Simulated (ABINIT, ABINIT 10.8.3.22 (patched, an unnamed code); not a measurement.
# Li2O (Fm-3m): one start, several treatments of the self-energy

Wanted: the gap of Li2O (Fm-3m) under several approximations, with cost.

Program: ABINIT 10.8.3.22 (patched build). Level of theory: LDA and many-body steps on it, plane waves. Results are calculated unless marked as measured.

## (1) The structure

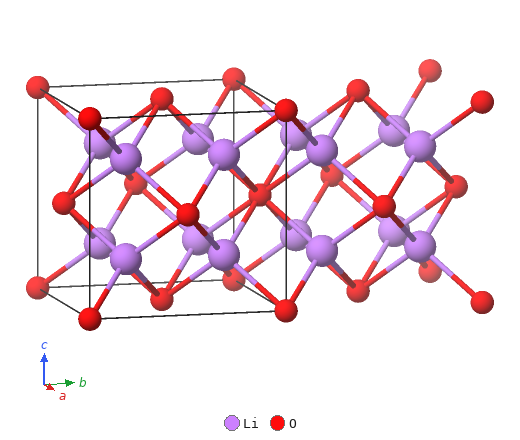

The starting structure, seen slightly off an axis (lithium purple, oxygen red). 1×2×1 cells are drawn. This picture shows the conventional cell, with its axes. Some periodic images of atoms are drawn too.

The cell and positions come from the Crystallography Open Database and are kept as given unless a step says otherwise.

## (2) Empty states on the mesh, 4×4×4 mesh, 85 bands

This step: ABINIT 10.8.3.22 (patched build); DFT, LDA, plane waves, norm-conserving pseudopotentials.

The sums over transitions need many empty states on a uniform mesh; this step solves for them.

Contents of run.abi:

```
acell 3*1.0 Angstrom
rprim 
  0.000000000000 2.305000000000 2.305000000000
  2.305000000000 0.000000000000 2.305000000000
  2.305000000000 2.305000000000 0.000000000000
ntypat 2
znucl 3 8
natom 3
typat 1 1 2
xred 
  0.250000000000 0.250000000000 0.250000000000
  0.750000000000 0.750000000000 0.750000000000
  0.000000000000 0.000000000000 0.000000000000
pp_dirpath "pseudos"
pseudos "Li.upf, O.upf"
ecut 36
ngkpt 4 4 4
nshiftk 1
shiftk 0 0 0
kptopt 1
chksymbreak 0
iscf -2
irdden 1
istwfk *1
nband 85
nbdbuf 6
tolwfr 1e-09
nstep 60
prtvol 0
indata_prefix "in"
outdata_prefix "out"
tmpdata_prefix "tmp"
```

On the command line:

```console
abinit run.abi > log
```

Numbers of over 12 decimals in the logs are rounded to 6 here.

Output:

```text
.Version 10.8.3.22 of ABINIT. v10.8.2 released Aug 2026.

 Symmetries : space group Fm -3 m (#225); Bravais cF (face-center cubic)
[... echo of the input left out ...]
== DATASET  1 ==================================================================
-   mpi_nproc: 1, omp_nthreads: -1 (-1 if OMP is not activated)

--- !DatasetInfo
iteration_state: {dtset: 1, }
dimensions: {natom: 3, nkpt: 8, mband: 85, nsppol: 1, nspinor: 1, nspden: 1, mpw: 1724, }
cutoff_energies: {ecut:  36.0, pawecutdg:  -1.0, }
[...]
3.77646    3.77646    3.86416    3.86416    3.86416    4.15636    4.15636    4.15636
   4.18304    4.44255    4.44255    4.52876    4.52876    4.52876    4.53340    4.53340
   4.53340    4.59619    4.59619    4.59620    4.60237
 prteigrs : prtvol=0 or 1, do not print more k-points.

== END DATASET(S) ==============================================================
================================================================================

 -outvars: echo values of variables after computation  --------
            nband          85
             nkpt           8
          spgroup         225
 [... the other variables as echoed above ...]

 Calculation completed.
```

The job ended after 22 s (1 MPI rank of Intel Xeon Platinum 8375C at 2.90GHz (Ice Lake), shared host; peak memory 0.07 GiB).

Numbers from this step:

```
gap                                                           : 4.840 eV
k of the valence top                                          : 0, 0, 0
k of the conduction bottom                                    : 0.5, 0.5, 0
least direct gap                                              : 5.306 eV
k points computed                                             : 8
lowest point of the top converged band, above the valence top : 109.9971 eV
```

On this mesh the gap is 4.840 eV.

The density comes from a self-consistent run that is not shown.

## (3) Screening, 4×4×4 mesh, 35 bands, screening to 141.5 eV

The RPA dielectric matrix is built and inverted for each q.

This step: RPA screening on LDA, plane waves, norm-conserving pseudopotentials.

Edit run.abi of step 2 so:

```diff
@@ -21,10 +21,11 @@
 chksymbreak 0
-iscf -2
-irdden 1
 istwfk *1
-nband 85
-nbdbuf 6
-tolwfr 1e-09
-nstep 60
-prtvol 0
+occopt 1
+irdwfk 1
+optdriver 3
+nband 35
+ecuteps 5.2
+inclvkb 2
+awtr 1
+symchi 1
 indata_prefix "in"
```

On the command line:

```console
abinit run.abi > log
```

Output:

```text
.Version 10.8.3.22 of ABINIT. v10.8.2 released Aug 2026.

 Symmetries : space group Fm -3 m (#225); Bravais cF (face-center cubic)
[... echo of the input left out ...]
== DATASET  1 ==================================================================
-   mpi_nproc: 1, omp_nthreads: -1 (-1 if OMP is not activated)

--- !DatasetInfo
iteration_state: {dtset: 1, }
dimensions: {natom: 3, nkpt: 8, mband: 35, nsppol: 1, nspinor: 1, nspden: 1, mpw: 1724, }
cutoff_energies: {ecut:  36.0, pawecutdg:  -1.0, }
electrons: {nelect:   1.20000000E+01, charge:   0.00000000E+00, occopt:   1.00000000E+00, tsmear:   1.00000000E-02, }

 SCREENING: Calculation of the susceptibility and dielectric matrices

 Based on a program developped by R.W. Godby, V. Olevano, G. Onida, and L. Reining.
 Incorporated in ABINIT by V. Olevano, G.-M. Rignanese, and M. Torrent.
.Using double precision arithmetic ; gwpc =  8

[... cell and pseudopotentials left out ...]
--------------------------------------------------------------------------------

 ==== K-mesh for the wavefunctions ====
 Number of points in the irreducible wedge :     8
[... list of points left out ...]
 Together with 48 symmetry operations and time-reversal symmetry
 yields    64 points in the full Brillouin Zone.

 ==== Q-mesh for the screening function ====
 Number of points in the irreducible wedge :     8
[... list of points left out ...]
 Together with 48 symmetry operations and time-reversal symmetry
 yields    64 points in the full Brillouin Zone.

 setmesh: FFT mesh size selected  =    24x   24x   24
          total number of points  =        13824

 vcoul_init : cutoff-mode = AUXILIARY_FUNCTION
 q-points for optical limit:   1
     1)      0.000010    0.000020    0.000030

- screening: taking advantage of time-reversal symmetry
- Maximum band index for partially occupied states nbvw = 6
- Remaining bands to be divided among processors   nbcw = 29
- Number of bands treated by each node ~29

 Number of electrons calculated from density =   12.0000; Expected =   12.0000
 average of density, n =  0.072601
 r_s =    1.4870
 omega_plasma =   25.9912 [eV]

 calculating chi0 at frequencies [eV] :
  1    0.000000E+00    0.000000E+00
  2    0.000000E+00    2.599121E+01

--------------------------------------------------------------------------------
  q-point number  1        q = ( 0.000000, 0.000000, 0.000000) [r.l.u.]
--------------------------------------------------------------------------------
[... chi0 elements left out ...]
 For q-point:  0.000010 0.000020 0.000030
  dielectric constant =   2.8325
  dielectric constant without local fields =   3.0831

  Average fulfillment of the sum rule on Im[epsilon] for q-point    1 :     48.61  [%]
[... wings left out ...]
  q-point number  2        q = ( 0.250000, 0.000000, 0.000000) [r.l.u.]
--------------------------------------------------------------------------------
[... chi0 elements left out ...]
  Average fulfillment of the sum rule on Im[epsilon] for q-point    2 :     68.05  [%]

 [... 6 further q-points ...]
```

Wall time 6.5 s (1 MPI rank); peak memory 0.13 GiB.

This step gave:

```yaml
eps_infinity_with_local_fields_on_this_mesh_along_the_program_s_q_direction: 2.833
the_same_without_local_fields: 3.083
plasma_frequency: 25.99 eV
plane_waves_in_the_screening_matrix: 89
```

Local fields lower ε∞ by 8 %. On a Γ-centred mesh this coarse the value itself is usually too large, while a short band sum pulls it down.

## (4) G0W0, Godby-Needs plasmon pole

The self-energy is evaluated for the states that the input lists, and the levels follow from it, in one-shot runs by the linearised quasiparticle equation.

This step: G0W0 on LDA, plane waves, norm-conserving pseudopotentials.

Edit run.abi of step 3 so:

```diff
@@ -24,8 +24,17 @@
 irdwfk 1
-optdriver 3
+optdriver 4
 nband 35
+gwcalctyp 0
+ecutsigx 36
+symsigma 1
+nkptgw 2
+kptgw 
+  0.0000000000 0.0000000000 0.0000000000
+  0.5000000000 0.5000000000 0.0000000000
+bdgw 
+  4 10
+  5 9
 ecuteps 5.2
-inclvkb 2
-awtr 1
-symchi 1
+irdscr 1
+ppmodel 1
 indata_prefix "in"
```

On the command line:

```console
abinit run.abi > log
```

Output:

```text
.Version 10.8.3.22 of ABINIT. v10.8.2 released Aug 2026.

 Symmetries : space group Fm -3 m (#225); Bravais cF (face-center cubic)
[... echo of the input left out ...]
== DATASET  1 ==================================================================
-   mpi_nproc: 1, omp_nthreads: -1 (-1 if OMP is not activated)

--- !DatasetInfo
iteration_state: {dtset: 1, }
dimensions: {natom: 3, nkpt: 8, mband: 35, nsppol: 1, nspinor: 1, nspden: 1, mpw: 1724, }
cutoff_energies: {ecut:  36.0, pawecutdg:  -1.0, }
electrons: {nelect:   1.20000000E+01, charge:   0.00000000E+00, occopt:   1.00000000E+00, tsmear:   1.00000000E-02, }

 SIGMA: Calculation of the GW corrections

 Based on a program developped by R.W. Godby, V. Olevano, G. Onida, and L. Reining.
 Incorporated in ABINIT by V. Olevano, G.-M. Rignanese, and M. Torrent.
.Using double precision arithmetic ; gwpc =  8

[... cell and pseudopotentials left out ...]
--------------------------------------------------------------------------------

 ==== K-mesh for the wavefunctions ====
 Number of points in the irreducible wedge :     8
[... list of points left out ...]
 Together with 48 symmetry operations and time-reversal symmetry
 yields    64 points in the full Brillouin Zone.

 ==== Q-mesh for screening function ====
 Number of points in the irreducible wedge :     8
[... list of points left out ...]
 Together with 48 symmetry operations and time-reversal symmetry
 yields    64 points in the full Brillouin Zone.

 vcoul_init : cutoff-mode = AUXILIARY_FUNCTION
 q-points for optical limit:   1
     1)      0.000010    0.000020    0.000030
 setmesh: FFT mesh size selected  =    36x   36x   36
          total number of points  =        46656

 Number of electrons calculated from density =   12.0000; Expected =   12.0000
 average of density, n =  0.072601
 r_s =    1.4870
 omega_plasma =   25.9912 [eV]

 === KS Band Gaps ===
  >>>> For spin  1
   Minimum direct gap =   5.3066 [eV], located at k-point      :   0.0000  0.0000  0.0000
   Fundamental gap    =   4.8404 [eV], Top of valence bands at :   0.0000  0.0000  0.0000
                                       Bottom of conduction at :   0.5000  0.5000  0.0000
 SIGMA fundamental parameters:
 PLASMON POLE MODEL  1
 number of plane-waves for SigmaX                 1687
 number of plane-waves for SigmaC and W             89
 number of plane-waves for wavefunctions          1687
 number of bands                                    35
 number of independent spin polarizations            1
 number of spinorial components                      1
 number of k-points in IBZ                           8
 number of q-points in IBZ                           8
 number of symmetry operations                      48
 number of k-points in BZ                           64
 number of q-points in BZ                           64
 number of frequencies for dSigma/dE                 9
 frequency step for dSigma/dE [eV]                0.25
 number of omega for Sigma on real axis              0
 max omega for Sigma on real axis  [eV]           0.00
 zcut for avoiding poles [eV]                     0.10

 EPSILON^-1 parameters (SCR file):
 dimension of the eps^-1 matrix on file             89
 dimension of the eps^-1 matrix used                89
 number of plane-waves for wavefunctions          1687
 number of bands                                    35
 number of q-points in IBZ                           8
 number of frequencies                               2
 number of real frequencies                          1
 number of imag frequencies                          1

 matrix elements of self-energy operator (all in [eV])

 Perturbative Calculation

--- !SelfEnergy_ee
iteration_state: {dtset: 1, }
kpoint     : [   0.000,    0.000,    0.000, ]
spin       : 1
KS_gap     :    5.307
QP_gap     :    7.714
Delta_QP_KS:    2.408
data: !SigmaeeData |
     Band     E0 <VxcDFT>   SigX SigC(E0)      Z dSigC/dE  Sig(E)    E-E0       E
        4   0.575 -19.074 -24.686   4.251   0.790  -0.265 -20.149  -1.076  -0.500
        5   0.575 -19.074 -24.686   4.251   0.790  -0.265 -20.149  -1.076  -0.500
        6   0.575 -19.074 -24.686   4.251   0.790  -0.265 -20.149  -1.076  -0.500
        7   5.882 -10.964  -6.079  -3.312   0.847  -0.180  -9.632   1.332   7.214
        8  12.234  -9.780  -3.533  -3.784   0.858  -0.166  -7.667   2.113  14.347
        9  12.234  -9.780  -3.533  -3.784   0.858  -0.166  -7.667   2.113  14.347
[...]
--- !SelfEnergy_ee
iteration_state: {dtset: 1, }
kpoint     : [   0.500,    0.500,    0.000, ]
spin       : 1
KS_gap     :    6.272
QP_gap     :    8.888
Delta_QP_KS:    2.615
data: !SigmaeeData |
     Band     E0 <VxcDFT>   SigX SigC(E0)      Z dSigC/dE  Sig(E)    E-E0       E
[...]
7   5.416  -8.711  -3.876  -3.274   0.859  -0.164  -7.369   1.342   6.758
        8  13.891 -12.976  -5.959  -4.215   0.813  -0.230 -10.698   2.278  16.169
        9  13.891 -12.976  -5.959  -4.215   0.813  -0.230 -10.698   2.278  16.169

== END DATASET(S) ==============================================================
================================================================================

 -outvars: echo values of variables after computation  --------
           etotal      0.0000000000E+00
            nband          35
             nkpt           8
          spgroup         225
 [... the other variables as echoed above ...]

 Calculation completed.
```

Elapsed: 3.8 s, on 1 MPI rank; peak memory 0.14 GiB.

Numbers from this step:

```
G0W0 gap on the points computed              : 7.258 eV
starting gap on the mesh                     : 4.840 eV
k of the valence top                         : 0, 0, 0
k of the conduction bottom                   : 0.5, 0.5, 0
Z at the valence top                         : 0.79
Z at the conduction bottom                   : 0.859
least direct G0W0 gap on the computed points : 7.714 eV
```

The gap on the mesh goes from 4.84 eV to 7.26 eV, a correction of +2.42 eV.

## (5) G0W0, Hybertsen-Louie plasmon pole

Edit run.abi of step 4 so:

```diff
@@ -38,3 +38,3 @@
 irdscr 1
-ppmodel 1
+ppmodel 2
 indata_prefix "in"
```

On the command line:

```console
abinit run.abi > log
```

Output:

```text
.Version 10.8.3.22 of ABINIT. v10.8.2 released Aug 2026.

 Symmetries : space group Fm -3 m (#225); Bravais cF (face-center cubic)
[... echo of the input left out ...]
== DATASET  1 ==================================================================
-   mpi_nproc: 1, omp_nthreads: -1 (-1 if OMP is not activated)

--- !DatasetInfo
iteration_state: {dtset: 1, }
dimensions: {natom: 3, nkpt: 8, mband: 35, nsppol: 1, nspinor: 1, nspden: 1, mpw: 1724, }
cutoff_energies: {ecut:  36.0, pawecutdg:  -1.0, }
electrons: {nelect:   1.20000000E+01, charge:   0.00000000E+00, occopt:   1.00000000E+00, tsmear:   1.00000000E-02, }

 SIGMA: Calculation of the GW corrections

 Based on a program developped by R.W. Godby, V. Olevano, G. Onida, and L. Reining.
 Incorporated in ABINIT by V. Olevano, G.-M. Rignanese, and M. Torrent.
.Using double precision arithmetic ; gwpc =  8

[... cell and pseudopotentials left out ...]
--------------------------------------------------------------------------------

 ==== K-mesh for the wavefunctions ====
 Number of points in the irreducible wedge :     8
[... list of points left out ...]
 Together with 48 symmetry operations and time-reversal symmetry
 yields    64 points in the full Brillouin Zone.

 ==== Q-mesh for screening function ====
 Number of points in the irreducible wedge :     8
[... list of points left out ...]
 Together with 48 symmetry operations and time-reversal symmetry
 yields    64 points in the full Brillouin Zone.

 vcoul_init : cutoff-mode = AUXILIARY_FUNCTION
 q-points for optical limit:   1
     1)      0.000010    0.000020    0.000030
 setmesh: FFT mesh size selected  =    36x   36x   36
          total number of points  =        46656

 Number of electrons calculated from density =   12.0000; Expected =   12.0000
[...]
number of omega for Sigma on real axis              0
 max omega for Sigma on real axis  [eV]           0.00
 zcut for avoiding poles [eV]                     0.10

 EPSILON^-1 parameters (SCR file):
 dimension of the eps^-1 matrix on file             89
 dimension of the eps^-1 matrix used                89
 number of plane-waves for wavefunctions          1687
 number of bands                                    35
 number of q-points in IBZ                           8
 number of frequencies                               2
 number of real frequencies                          1
 number of imag frequencies                          1

 matrix elements of self-energy operator (all in [eV])

 Perturbative Calculation

--- !SelfEnergy_ee
iteration_state: {dtset: 1, }
kpoint     : [   0.000,    0.000,    0.000, ]
spin       : 1
KS_gap     :    5.307
QP_gap     :    8.010
Delta_QP_KS:    2.703
data: !SigmaeeData |
     Band     E0 <VxcDFT>   SigX SigC(E0)      Z dSigC/dE  Sig(E)    E-E0       E
        4   0.575 -19.074 -24.686   3.851   0.850  -0.177 -20.570  -1.497  -0.921
        5   0.575 -19.074 -24.686   3.851   0.850  -0.177 -20.570  -1.497  -0.921
        6   0.575 -19.074 -24.686   3.851   0.850  -0.177 -20.570  -1.497  -0.921
[...]
--- !SelfEnergy_ee
iteration_state: {dtset: 1, }
kpoint     : [   0.500,    0.500,    0.000, ]
spin       : 1
KS_gap     :    6.272
QP_gap     :    9.207
Delta_QP_KS:    2.935
data: !SigmaeeData |
     Band     E0 <VxcDFT>   SigX SigC(E0)      Z dSigC/dE  Sig(E)    E-E0       E
[...]
8  13.891 -12.976  -5.959  -4.205   0.884  -0.131 -10.489   2.486  16.378
        9  13.891 -12.976  -5.959  -4.205   0.884  -0.131 -10.489   2.486  16.378

== END DATASET(S) ==============================================================
================================================================================

 -outvars: echo values of variables after computation  --------
           etotal      0.0000000000E+00
            nband          35
             nkpt           8
          spgroup         225
 [... the other variables as echoed above ...]

 Calculation completed.
```

Elapsed: 3.8 s, on 1 MPI rank; peak memory 0.14 GiB.

Numbers from this step:

* G0W0 gap on the points computed: 7.523 eV
* starting gap on the mesh: 4.840 eV
* k of the valence top: 0, 0, 0
* k of the conduction bottom: 0.5, 0.5, 0
* Z at the valence top: 0.85
* Z at the conduction bottom: 0.897
* least direct G0W0 gap on the computed points: 8.009 eV

Against G0W0 in ABINIT (4×4×4 mesh, 35 bands, screening to 141.5 eV, Godby-Needs plasmon pole), the gap moves by +0.265 eV.

## (6) G0W0, von der Linden-Horsch plasmon pole

Edit run.abi of step 5 so:

```diff
@@ -38,3 +38,3 @@
 irdscr 1
-ppmodel 2
+ppmodel 3
 indata_prefix "in"
```

On the command line:

```console
abinit run.abi > log
```

Output:

```text
.Version 10.8.3.22 of ABINIT. v10.8.2 released Aug 2026.

 Symmetries : space group Fm -3 m (#225); Bravais cF (face-center cubic)
[... echo of the input left out ...]
== DATASET  1 ==================================================================
-   mpi_nproc: 1, omp_nthreads: -1 (-1 if OMP is not activated)

--- !DatasetInfo
iteration_state: {dtset: 1, }
dimensions: {natom: 3, nkpt: 8, mband: 35, nsppol: 1, nspinor: 1, nspden: 1, mpw: 1724, }
cutoff_energies: {ecut:  36.0, pawecutdg:  -1.0, }
[...]
Band     E0 <VxcDFT>   SigX SigC(E0)      Z dSigC/dE  Sig(E)    E-E0       E
[...]
8  13.891 -12.976  -5.959  -4.221   0.887  -0.128 -10.497   2.479  16.370
        9  13.891 -12.976  -5.959  -4.221   0.887  -0.128 -10.497   2.479  16.370

== END DATASET(S) ==============================================================
================================================================================

 -outvars: echo values of variables after computation  --------
           etotal      0.0000000000E+00
            nband          35
             nkpt           8
          spgroup         225
 [... the other variables as echoed above ...]

 Calculation completed.
```

Wall time 3 s (1 MPI rank); peak memory 0.14 GiB.

This step gave:

| Item | Value |
| --- | --- |
| G0W0 gap on the points computed | 7.285 eV |
| starting gap on the mesh | 4.840 eV |
| k of the valence top | 0, 0, 0 |
| k of the conduction bottom | 0.5, 0.5, 0 |
| least direct G0W0 gap on the computed points | 7.839 eV |

Against G0W0 in ABINIT (4×4×4 mesh, 35 bands, screening to 141.5 eV, Godby-Needs plasmon pole), the gap moves by +0.027 eV.

[end of part 1 of 2]

[Paths, hosts, dates, memory and timing lines, banners, echoed tables and standing remarks are left out of the program output.]

[Logs are printed without paths, hosts, clocks, repeated set-up lines and the standing remarks that a program may print on its own settings, such as how far it seeks lower states.]

[Runs of the session that timed out or met a known fault of the program may be left out.]

[Hosts, paths, dates, database ids (printed as entryN), source tags and the programs' standing remarks are cut or masked in the printed files.]

[G0W0 gaps are taken among the corrected bands and points alone; a level outside them can change the order at an edge.]

[Where the unnamed code stands beside ABINIT at settings called matched, ABINIT's density can come from a denser mesh and the files from another edition; pairs whose starting gaps differed by over 0.03 eV were left out, so agreement reads better than it is.]
